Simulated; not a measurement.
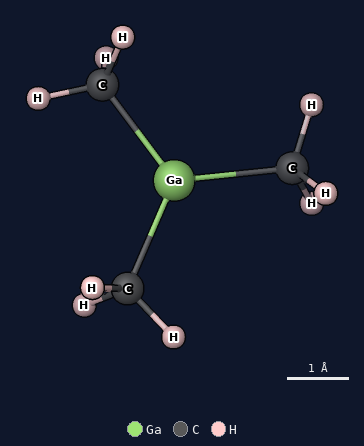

**Figure 1.** The structure (ball-and-stick view, seen at a tilt). Sticks mark near contacts. Bond lengths as drawn: C–Ga 1.97 Å and C–H 1.10 Å.

## Single-point calculation of C$_{3}$H$_{9}$Ga

System: C$_{3}$H$_{9}$Ga.
Method: RKS PBE0-D4/def2-TZVP.

The geometry comes from this level: r2SCAN-D4/def2-SVP.

**The input**
```yaml
crystal:
  periodic: [false, false, false]
  atoms:
    - {symbol: Ga, position_ang: [-0.000272, 0.000534, -0.008898]}
    - {symbol: C, position_ang: [1.971665, -0.023314, -0.015360]}
    - {symbol: H, position_ang: [2.399266, -1.036394, -0.062429]}
    - {symbol: H, position_ang: [2.356395, 0.469663, 0.894391]}
    - {symbol: H, position_ang: [2.360203, 0.558221, -0.868837]}
    - {symbol: C, position_ang: [-0.966984, 1.719523, -0.005724]}
    - {symbol: H, position_ang: [-1.567584, 1.810931, 0.916085]}
    - {symbol: H, position_ang: [-1.682278, 1.760844, -0.844889]}
    - {symbol: H, position_ang: [-0.304591, 2.596053, -0.070584]}
    - {symbol: C, position_ang: [-1.004913, -1.696286, 0.011087]}
    - {symbol: H, position_ang: [-2.096642, -1.560588, -0.019500]}
    - {symbol: H, position_ang: [-0.755119, -2.271961, 0.919286]}
    - {symbol: H, position_ang: [-0.709156, -2.327218, -0.844629]}
basis:
  gaussian: {orbitals: def2-TZVP, initial_orbitals: start.molden}
hamiltonian: {xc: pbe0, dispersion: d4}
scf: {omitted_lower_state_checks: [starts]}
output: {orbitals: {seedname: orbitals}}
```

Run on 4 threads of Arm Neoverse V2, 23 GiB of memory available, shared host.

Launch command:
```bash
dft run in.yaml --threads 4 --pin off --events-out ev --progress --plain --max-ram 3916MiB
```

**What the program printed**
```
Functional definition: PBE0
  name "PBE0"
  cite "Adamo & Barone, J. Chem. Phys. 110, 6158 (1999) doi:10.1063/1.478522"
  cite "Perdew, Burke & Ernzerhof, Phys. Rev. Lett. 77, 3865 (1996) doi:10.1103/PhysRevLett.77.3865"
  parent pbe
  parameter a = 0.25
  parameter kappa = 0.804
  parameter beta = 0.06672455060314922
  exchange = (1 - a)*pbe_x(kappa = kappa, mu = beta*pi^2/3) + a*exact_x
  correlation = pbe_c(beta = beta)
these checks for a lower state are left out or cut short: starts
1349 factors; their error is unknown
mean field evaluation 1: about -55624.2266 eV, gradient 1.2e2 eV
mean field evaluation 2: about -55626.2038 eV, gradient 2.6e0 eV
mean field evaluation 4: about -55626.3983 eV, gradient 3.6e-1 eV
mean field evaluation 8: about -55626.3985 eV, gradient 1.0e-5 eV
mean field -55626.39846579 eV, -2044.2324386907 hartree, gradient 1.0e-5 eV, S^2 0.000000; 0 other end points of the search recorded, 0 dependent functions left out
reference -55626.39850035 eV, -2044.2324399608 hartree; 29, 29 occupied and 166, 166 virtual orbitals, 1349 factors
Total energy: -55626.58846591 eV, -2044.2394210662 hartree
Checks for a lower state left out: starts
```

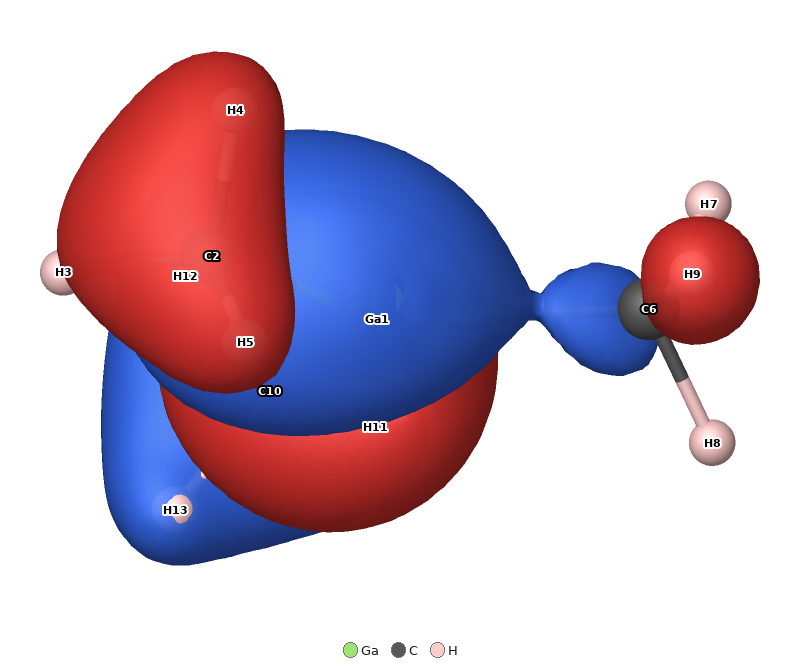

**Figure 2.** The HOMO at ±0.1 Å⁻³ᐟ² (blue and red are the two phases), seen from the side. By Hirshfeld shares it lies mainly on C10 (35 %), C2 (25 %) and Ga1 (20 %). Its energy is −7.44 eV.

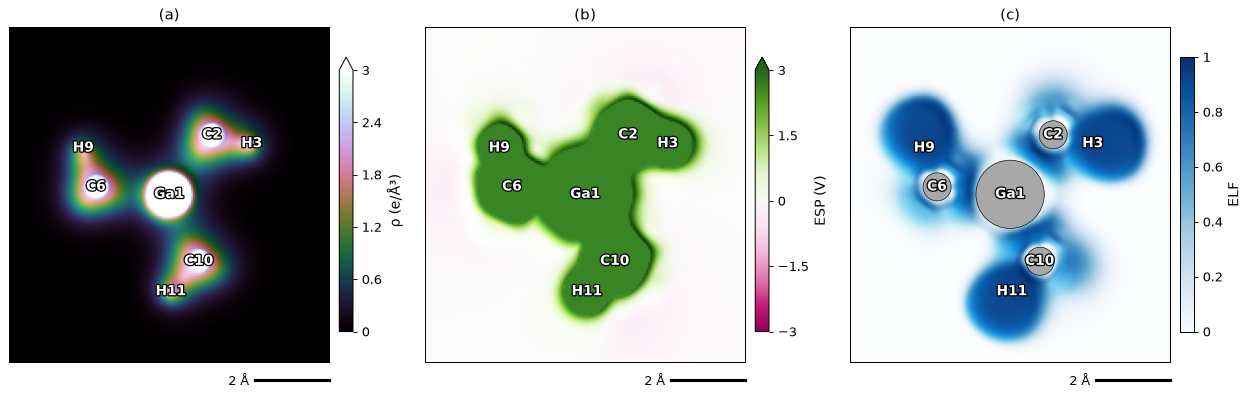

**Figure 3.** (a) total electron density; (b) molecular electrostatic potential; (c) electron localisation function on the plane of atoms Ga1, C2 and H3. Grey discs, where drawn, cover atomic cores. The section cuts through Ga, C and H sites. C–Ga (1.97 Å): ρ at the midpoint is about 0.77 e/Å³; the ELF peaks at about 0.90 in the valence shell of C, 0.7 Å from its nucleus, and is about 0.55 at the midpoint.

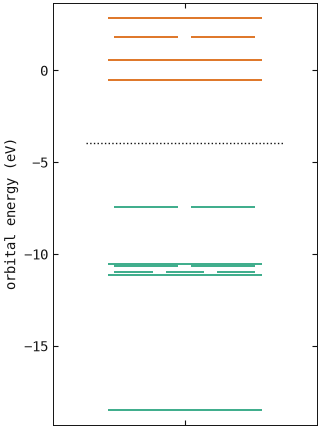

**Figure 4.** Orbital energies near the frontier; the dotted line parts filled from empty levels, and levels within 0.02 eV of each other stand side by side. Highest filled −7.44 eV, lowest empty −0.49 eV, 6.95 eV apart.

**Key numbers**

```csv
quantity,value
outcome,converged
total energy,−55626.5885 eV
mean-field energy,−55626.3985 eV
dispersion energy,−0.1900 eV
SCF solution under orbital rotations,stable
HOMO,−7.44 eV
LUMO,−0.49 eV
wall time,2.4 s (CPU time 8.7 s)
peak memory,0.47 GiB
```
